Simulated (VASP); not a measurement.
# AgI: what each functional gives, and what it costs, part 4 of 5

How does the gap of AgI depend on the functional? LASPH is on for some levels and off for others; the table marks which. The start is a cell from a database of measured crystal structures.

VASP 6.6.1, plane waves and PAW; the level of theory is named at each step.

So far, least gap on mesh and path (eV): step 2 (bands, level LDA, k 4×4×4) 1.07; step 5 (bands, level AM05, k 4×4×4) 1.32; step 7 (bands, level HSE06, k 4×4×4) 2.49; step 8 (bands, level HSEsol, k 4×4×4) 2.34; step 9 (bands, level PBE0, k 4×4×4) 3.16.

The database entry behind the starting cell differs from later determinations by our own check (about 0.3 % short), so it need not match the best structure at ambient conditions.

### 10. Bands with PBE + SOC

This step: PBE, spin-orbit coupling; plane waves and PAW (Ag, I) (VASP 6.6.1).

Spin-orbit coupling needs spinors and the noncollinear program, where each band holds one electron.

INCAR

```
SYSTEM = AgI
PREC = Accurate
ENCUT = 400
EDIFF = 1E-06
NELM = 100
ISMEAR = 0
SIGMA = 0.02
LREAL = .FALSE.
ALGO = Normal
GGA = PE
LNONCOLLINEAR = .TRUE.
MAGMOM = 0 0 0 0 0 0
NBANDS = 30
GGA_COMPAT = .FALSE.
LASPH = .TRUE.
LSORBIT = .TRUE.
LMAXMIX = 4
LORBIT = 11
LWAVE = .FALSE.
LCHARG = .FALSE.
KPAR = 4
```

POSCAR

```
AgI
1.0
    0.0000000000      3.2365000000      3.2365000000
    3.2365000000      0.0000000000      3.2365000000
    3.2365000000      3.2365000000      0.0000000000
Ag I
1 1
Direct
    0.0000000000      0.0000000000      0.0000000000
    0.2500000000      0.2500000000      0.2500000000
```

KPOINTS

```
Automatic mesh
0
Gamma
4 4 4
0 0 0
```

KPOINTS_OPT

```
Line mode
16
Line-mode
Reciprocal
  0.00000000   0.00000000   0.00000000 GAMMA
  0.50000000   0.00000000   0.50000000 X

  0.50000000   0.00000000   0.50000000 X
  0.50000000   0.25000000   0.75000000 W

  0.50000000   0.25000000   0.75000000 W
  0.37500000   0.37500000   0.75000000 K

  0.37500000   0.37500000   0.75000000 K
  0.00000000   0.00000000   0.00000000 GAMMA

  0.00000000   0.00000000   0.00000000 GAMMA
  0.50000000   0.50000000   0.50000000 L

  0.50000000   0.50000000   0.50000000 L
  0.62500000   0.25000000   0.62500000 U

  0.62500000   0.25000000   0.62500000 U
  0.50000000   0.25000000   0.75000000 W

  0.50000000   0.25000000   0.75000000 W
  0.50000000   0.50000000   0.50000000 L

  0.50000000   0.50000000   0.50000000 L
  0.37500000   0.37500000   0.75000000 K

  0.62500000   0.25000000   0.62500000 U
  0.50000000   0.00000000   0.50000000 X
```

PAW data sets: Ag and I (PBE family, release 64).

Launch:

```sh
mpirun -np 4 vasp_ncl
```

Numbers of over 12 decimals in the logs are rounded to 6 here.

Log:

```text
[... set-up lines as in an earlier step ...]
 entering main loop
       N       E                     dE             d eps       ncg     rms          rms(c)
DAV:   1     0.872285062014E+02    0.87229E+02   -0.65306E+03   608   0.821E+02
DAV:   2    -0.727307680202E+00   -0.87956E+02   -0.83835E+02   682   0.193E+02
DAV:   3    -0.490892013290E+01   -0.41816E+01   -0.41546E+01   704   0.418E+01
DAV:   4    -0.498562070481E+01   -0.76701E-01   -0.76688E-01   740   0.561E+00
[...]
DAV:  11    -0.489304733328E+01   -0.29602E-04   -0.10571E-05   680   0.279E-02    0.213E-02
DAV:  12    -0.489307564779E+01   -0.28315E-04   -0.30736E-05   636   0.399E-02    0.162E-02
DAV:  13    -0.489307569800E+01   -0.50212E-07   -0.15894E-06   688   0.161E-02
   1 F= -.48930757E+01 E0= -.48930757E+01  d E =-.365446E-12  mag=    -0.0000     0.0000     0.0000
 Start KPOINTS_OPT (optional k-point list driver)
k-point batch [1-10\160]
       N       E                     dE             ncg
DAV:   1     0.894476000293E+03    0.35512E+02      616
DAV:   2    -0.386973122647E+02   -0.93317E+03      674
DAV:   3    -0.860449284466E+02   -0.47348E+02      696
DAV:   4    -0.868904589923E+02   -0.84553E+00      770
DAV:   5    -0.868978544633E+02   -0.73955E-02      690
DAV:   6    -0.868980670158E+02   -0.21255E-03      764
DAV:   7    -0.868980718045E+02   -0.47887E-05      692
DAV:   8    -0.868980719440E+02   -0.13950E-06      520
[...]
k-point batch [151-160\160]
       N       E                     dE             ncg
DAV:   1     0.752728435810E+03   -0.42073E+04      600
DAV:   2    -0.117276897534E+03   -0.87001E+03      678
DAV:   3    -0.153356962278E+03   -0.36080E+02      786
DAV:   4    -0.154038487892E+03   -0.68153E+00      756
DAV:   5    -0.154048229179E+03   -0.97413E-02      728
DAV:   6    -0.154048692953E+03   -0.46377E-03      810
DAV:   7    -0.154048708179E+03   -0.15226E-04      728
DAV:   8    -0.154048709136E+03   -0.95620E-06      556
```

Run time: 2.5 min. Hardware: 4 MPI ranks of Intel Xeon Platinum 8488C (Sapphire Rapids), shared host; peak memory 1.2 GiB; 9.9 min of CPU time.

OUTCAR, selected parts (step 10):

```text
  Total        0.9446340      0.9446340      0.9446340     -0.0000000      0.0000000      0.0000000
  in kB       22.3211900     22.3211900     22.3211900     -0.0000000      0.0000000      0.0000000
  external PRESSURE =      22.3211900 kB  Pullay stress =       0.0000000 kB

 POSITION                                       TOTAL-FORCE (eV/Angst)
 -----------------------------------------------------------------------------------
      0.00000      0.00000      0.00000         0.000000      0.000000     -0.000000
      1.61825      1.61825      1.61825        -0.000000     -0.000000      0.000000
 -----------------------------------------------------------------------------------
    total drift:                               -0.000000     -0.000000     -0.000000

  FREE ENERGIE OF THE ION-ELECTRON SYSTEM (eV)
  ---------------------------------------------------
  free  energy   TOTEN  =        -4.8930756980 eV

  energy  without entropy=       -4.8930756980  energy(sigma->0) =       -4.89307570

 magnetization (x)
# of ion       s       p       d       tot
------------------------------------------
    1        0.000   0.000   0.000   0.000
    2        0.000   0.000   0.000   0.000
--------------------------------------------------
tot          0.000   0.000   0.000   0.000

 magnetization (y)
# of ion       s       p       d       tot
------------------------------------------
    1        0.000   0.000   0.000   0.000
    2        0.000   0.000   0.000   0.000
--------------------------------------------------
tot          0.000   0.000   0.000   0.000

 magnetization (z)
# of ion       s       p       d       tot
------------------------------------------
    1       -0.000   0.000  -0.000  -0.000
    2        0.000  -0.000  -0.000  -0.000
--------------------------------------------------
tot         -0.000   0.000  -0.000  -0.000

[... 1 part as in an earlier step ...]

[... 2 further parts left out ...]
[key lines of the parts left out:]
E-fermi :   3.5714
```

LASPH is switched on together with spin-orbit coupling, so the change from the scalar run holds both.

Electronic bands along the path, in eV, zero at the valence-band top; v1 is the highest filled band, c1 the lowest empty one:

| point | v4 | v3 | v2 | v1 | c1 | c2 | c3 | c4 |
| --- | --- | --- | --- | --- | --- | --- | --- | --- |
| Γ | 0.00 | 0.00 | 0.00 | 0.00 | 1.11 | 1.11 | 5.32 | 5.32 |
| X | -2.23 | -2.23 | -1.84 | -1.84 | 3.36 | 3.36 | 3.61 | 3.61 |
| W | -2.43 | -2.39 | -1.85 | -1.83 | 4.36 | 4.71 | 4.97 | 5.01 |
| K | -2.28 | -2.22 | -1.66 | -1.61 | 3.67 | 3.71 | 4.68 | 4.87 |
| Γ | 0.00 | 0.00 | 0.00 | 0.00 | 1.11 | 1.11 | 5.32 | 5.32 |
| L | -1.10 | -1.10 | -0.79 | -0.79 | 2.52 | 2.52 | 5.93 | 5.93 |
| U | -2.28 | -2.22 | -1.66 | -1.61 | 3.67 | 3.71 | 4.68 | 4.87 |
| W | -2.43 | -2.39 | -1.85 | -1.83 | 4.36 | 4.71 | 4.97 | 5.01 |
| L | -1.10 | -1.10 | -0.79 | -0.79 | 2.52 | 2.52 | 5.93 | 5.93 |
| K | -2.28 | -2.22 | -1.66 | -1.61 | 3.67 | 3.71 | 4.68 | 4.87 |
| jump to U | -2.28 | -2.22 | -1.66 | -1.61 | 3.67 | 3.71 | 4.68 | 4.87 |
| X | -2.23 | -2.23 | -1.84 | -1.84 | 3.36 | 3.36 | 3.61 | 3.61 |

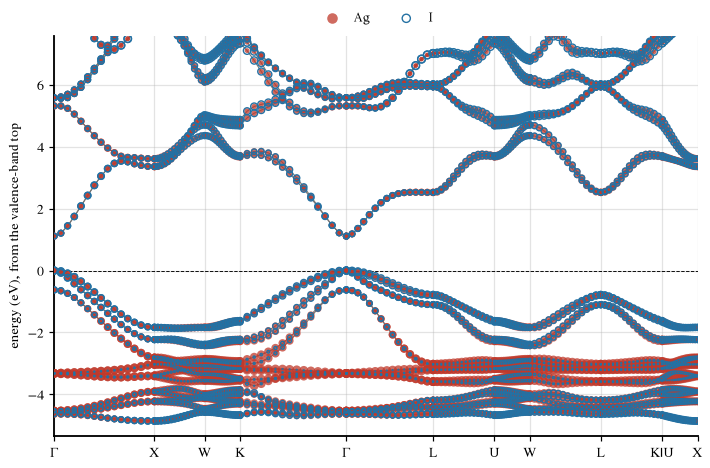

Electronic bands along the path; dots are coloured as in the legend, and their area grows with the weight.

The gap is 1.11 eV, direct at Γ. Against PBE that is -0.23 eV; this run took 4.4 times the core time.

### 11. Starting orbitals for the hybrid with PBE + SOC

Again a semilocal start for the hybrid that follows.

INCAR: that of step 10 with these lines changed.

```diff
@@ -3,3 +3,3 @@
 ENCUT = 400
-EDIFF = 1E-06
+EDIFF = 1E-05
 NELM = 100
@@ -18,3 +18,3 @@
 LORBIT = 11
-LWAVE = .FALSE.
+LWAVE = .TRUE.
 LCHARG = .FALSE.
```

POSCAR is that of step 10.

KPOINTS is that of step 10.

Launch:

```sh
mpirun -np 4 vasp_ncl
```

Log:

```text
[... set-up lines as in an earlier step ...]
 entering main loop
       N       E                     dE             d eps       ncg     rms          rms(c)
[... 10 cycles as in an earlier step ...]
DAV:  11    -0.489304731848E+01   -0.29587E-04   -0.10423E-05   616   0.279E-02    0.213E-02
DAV:  12    -0.489307567989E+01   -0.28361E-04   -0.31048E-05   628   0.403E-02    0.164E-02
DAV:  13    -0.489307571228E+01   -0.32387E-07   -0.16047E-06   494   0.164E-02
   1 F= -.48930757E+01 E0= -.48930757E+01  d E =-.365563E-12  mag=    -0.0000     0.0000     0.0000
 writing wavefunctions
```

Wall time 29 s (4 MPI ranks); peak memory 1.2 GiB; 1.9 min of CPU time.

Parts of OUTCAR (step 11):

```text
   NELECT =      18.0000    total number of electrons

 E-fermi :   3.5714

 k-point     1 :       0.0000    0.0000    0.0000
  band No.  band energies     occupation
    ...
     14       2.8557      1.00000
     15       3.4805      1.00000
     16       3.4805      1.00000
     17       3.4805      1.00000
     18       3.4805      1.00000
     19       4.5926      0.00000
     20       4.5926      0.00000
     21       8.7987      0.00000
     22       8.7987      0.00000
     23       9.0636      0.00000
    ...

  Total        0.9444879      0.9444879      0.9444879     -0.0000000      0.0000000     -0.0000000
  in kB       22.3177375     22.3177375     22.3177375     -0.0000000      0.0000000     -0.0000000
  external PRESSURE =      22.3177375 kB  Pullay stress =       0.0000000 kB

  FREE ENERGIE OF THE ION-ELECTRON SYSTEM (eV)
  ---------------------------------------------------
  free  energy   TOTEN  =        -4.8930757123 eV

  energy  without entropy=       -4.8930757123  energy(sigma->0) =       -4.89307571

 Spin-Orbit-Coupling matrix elements
 Ion:    1  E_soc:     -0.0463410
 Ion:    2  E_soc:     -0.2609603

 magnetization (x)
# of ion       s       p       d       tot
------------------------------------------
    1        0.000  -0.000   0.000   0.000
    2       -0.000  -0.000   0.000  -0.000
--------------------------------------------------
tot          0.000  -0.000   0.000   0.000

 magnetization (y)
# of ion       s       p       d       tot
------------------------------------------
    1        0.000  -0.000   0.000   0.000
    2        0.000  -0.000  -0.000  -0.000
--------------------------------------------------
tot          0.000  -0.000  -0.000   0.000

 magnetization (z)
# of ion       s       p       d       tot
------------------------------------------
    1        0.000   0.000   0.000   0.000
    2        0.000   0.000   0.000   0.000
--------------------------------------------------
tot          0.000   0.000   0.000   0.000

[... 8 parts as in an earlier step ...]

[... 10 further parts left out ...]
```

This step gave:

```
gap on the k-mesh              : 1.112 eV
least direct gap on the k-mesh : 1.112 eV
```

On-site spin-orbit energy by atom:

| atom | on-site spin-orbit energy (eV) |
| --- | --- |
| Ag1 | -0.046 |
| I2 | -0.261 |

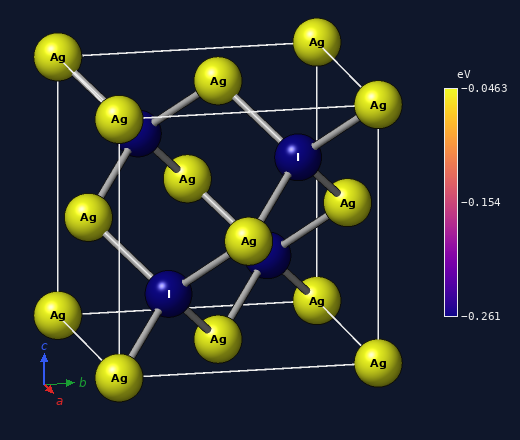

Atoms coloured by on-site spin-orbit energy. Bonds to atoms that aren't drawn are left out. Some periodic images of atoms are drawn too.

### 12. Bands with HSE06 + SOC

This step: HSE06, spin-orbit coupling; plane waves and PAW (Ag, I) (VASP 6.6.1).

INCAR

```
SYSTEM = AgI
PREC = Accurate
ENCUT = 400
EDIFF = 1E-06
NELM = 100
ISMEAR = 0
SIGMA = 0.02
LREAL = .FALSE.
ALGO = Normal
LHFCALC = .TRUE.
AEXX = 0.25
GGA = PE
HFSCREEN = 0.2
LASPH = .TRUE.
LNONCOLLINEAR = .TRUE.
MAGMOM = 0 0 0 0 0 0
NBANDS = 30
GGA_COMPAT = .FALSE.
LSORBIT = .TRUE.
LMAXMIX = 4
PRECFOCK = Fast
LORBIT = 11
LWAVE = .FALSE.
LCHARG = .FALSE.
KPAR = 4
```

POSCAR is that of step 11.

KPOINTS is that of step 11.

KPOINTS_OPT: that of step 10 with these lines changed.

```diff
@@ -1,3 +1,3 @@
 Line mode
-16
+6
 Line-mode
```

The run starts from files that an earlier step left in the folder.

Launch:

```sh
mpirun -np 4 vasp_ncl
```

Log:

```text
[... set-up lines as in an earlier step ...]
 entering main loop
       N       E                     dE             d eps       ncg     rms          rms(c)
DAV:   1    -0.585624094536E+01   -0.58562E+01   -0.46439E-01   600   0.854E+00    0.294E+00
DAV:   2    -0.585706202707E+01   -0.82108E-03   -0.11415E-01   636   0.378E+00    0.262E+00
DAV:   3    -0.585697170014E+01    0.90327E-04   -0.95416E-03   654   0.114E+00    0.168E+00
DAV:   4    -0.585694552622E+01    0.26174E-04   -0.61551E-04   678   0.183E-01    0.929E-01
DAV:   5    -0.585686192821E+01    0.83598E-04   -0.48529E-05   684   0.967E-02    0.537E-01
DAV:   6    -0.585684373098E+01    0.18197E-04   -0.26909E-05   770   0.437E-02    0.313E-01
DAV:   7    -0.585684108500E+01    0.26460E-05   -0.51863E-06   672   0.177E-02    0.188E-01
DAV:   8    -0.585684174806E+01   -0.66305E-06   -0.16321E-06   708   0.900E-03
   1 F= -.58568417E+01 E0= -.58568417E+01  d E =-.159871E-18  mag=    -0.0000     0.0000     0.0000
 Start KPOINTS_OPT (optional k-point list driver)
k-point batch [1-10\60]
       N       E                     dE             ncg
DAV:   1     0.796352824325E+03   -0.25892E+04      632
DAV:   2    -0.281315209898E+03   -0.10777E+04      656
DAV:   3    -0.346249636898E+03   -0.64934E+02      708
DAV:   4    -0.347802117884E+03   -0.15525E+01      786
DAV:   5    -0.347818195060E+03   -0.16077E-01      700
DAV:   6    -0.347818426019E+03   -0.23096E-03      772
DAV:   7    -0.347818429870E+03   -0.38507E-05      690
DAV:   8    -0.347818429956E+03   -0.85530E-07      518
[...]
k-point batch [51-60\60]
       N       E                     dE             ncg
DAV:   1     0.763730621708E+03   -0.38930E+04      608
DAV:   2    -0.313162221993E+03   -0.10769E+04      672
DAV:   3    -0.372934681258E+03   -0.59772E+02      722
DAV:   4    -0.374276428062E+03   -0.13417E+01      764
DAV:   5    -0.374292662705E+03   -0.16235E-01      706
DAV:   6    -0.374293023024E+03   -0.36032E-03      762
DAV:   7    -0.374293027891E+03   -0.48677E-05      692
DAV:   8    -0.374293027976E+03   -0.84216E-07      500
```

It took 48 min on 4 MPI ranks; peak memory 1.6 GiB.

From OUTCAR (step 12):

```text
 POSITION                                       TOTAL-FORCE (eV/Angst)
 -----------------------------------------------------------------------------------
      0.00000      0.00000      0.00000        -0.000000      0.000000      0.000000
      1.61825      1.61825      1.61825         0.000000     -0.000000     -0.000000
 -----------------------------------------------------------------------------------
    total drift:                               -0.000001      0.000000      0.000002

  FREE ENERGIE OF THE ION-ELECTRON SYSTEM (eV)
  ---------------------------------------------------
  free  energy   TOTEN  =        -5.8568417481 eV

  energy  without entropy=       -5.8568417481  energy(sigma->0) =       -5.85684175

 magnetization (x)
# of ion       s       p       d       tot
------------------------------------------
    1       -0.000  -0.000   0.000  -0.000
    2        0.000  -0.000   0.000   0.000
--------------------------------------------------
tot         -0.000  -0.000   0.000  -0.000

 magnetization (y)
# of ion       s       p       d       tot
------------------------------------------
    1       -0.000   0.000   0.000  -0.000
    2       -0.000   0.000  -0.000  -0.000
--------------------------------------------------
tot         -0.000   0.000  -0.000  -0.000

 magnetization (z)
# of ion       s       p       d       tot
------------------------------------------
    1       -0.000  -0.000   0.000  -0.000
    2        0.000  -0.000  -0.000  -0.000
--------------------------------------------------
tot         -0.000  -0.000   0.000  -0.000

[... 1 part as in an earlier step ...]

[... 2 further parts left out ...]
[key lines of the parts left out:]
E-fermi :   2.8718
```

The electronic bands at the labelled points (eV, zero at the valence-band top; v1 is the highest filled band, c1 the lowest empty one):

| point | v4 | v3 | v2 | v1 | c1 | c2 | c3 | c4 |
| --- | --- | --- | --- | --- | --- | --- | --- | --- |
| Γ | 0.00 | 0.00 | 0.00 | 0.00 | 2.23 | 2.23 | 6.49 | 6.49 |
| X | -2.44 | -2.44 | -1.98 | -1.98 | 4.31 | 4.31 | 4.75 | 4.75 |
| W | -2.65 | -2.52 | -2.08 | -2.05 | 5.67 | 5.97 | 6.04 | 6.05 |
| K | -2.62 | -2.42 | -1.79 | -1.77 | 4.77 | 4.79 | 5.85 | 6.04 |
| Γ | 0.00 | 0.00 | 0.00 | 0.00 | 2.23 | 2.23 | 6.49 | 6.49 |
| L | -1.23 | -1.23 | -0.83 | -0.83 | 3.68 | 3.68 | 7.08 | 7.08 |
| U | -2.62 | -2.42 | -1.79 | -1.77 | 4.77 | 4.79 | 5.85 | 6.04 |
| W | -2.65 | -2.52 | -2.08 | -2.05 | 5.67 | 5.97 | 6.04 | 6.05 |
| L | -1.23 | -1.23 | -0.83 | -0.83 | 3.68 | 3.68 | 7.08 | 7.08 |
| K | -2.62 | -2.42 | -1.79 | -1.77 | 4.77 | 4.79 | 5.85 | 6.04 |
| jump to U | -2.62 | -2.42 | -1.79 | -1.77 | 4.77 | 4.79 | 5.85 | 6.04 |
| X | -2.44 | -2.44 | -1.98 | -1.98 | 4.31 | 4.31 | 4.75 | 4.75 |

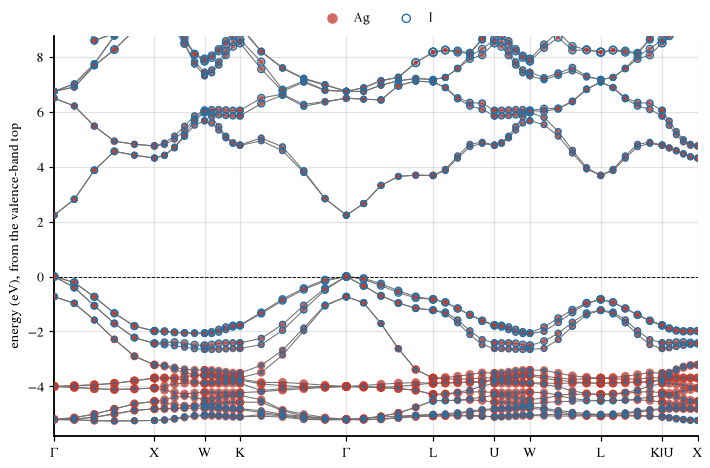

Electronic bands along the path; dots are coloured as in the legend, and their area grows with the weight.

The gap is 2.23 eV, direct at Γ. Against HSE06 that is -0.26 eV; this run took 5.9 times the core time.

(Continued in part 5 of 5.)

[Lines on the potential files, build, host, timing and source positions are cut from VASP's logs without a mark.]

[Logs are printed without paths, hosts, clocks, repeated set-up lines and the standing remarks that a program may print on its own settings, such as how far it seeks lower states.]

[Hosts, paths, dates, database ids (printed as entryN), source tags and the programs' standing remarks are cut or masked in the printed files.]

[A measured line is paired with the nearest computed mode of its activity, which favours agreement.]

[In band tables of VASP the shares of atoms and orbitals are scaled to a sum of 1 inside the atoms' spheres.]
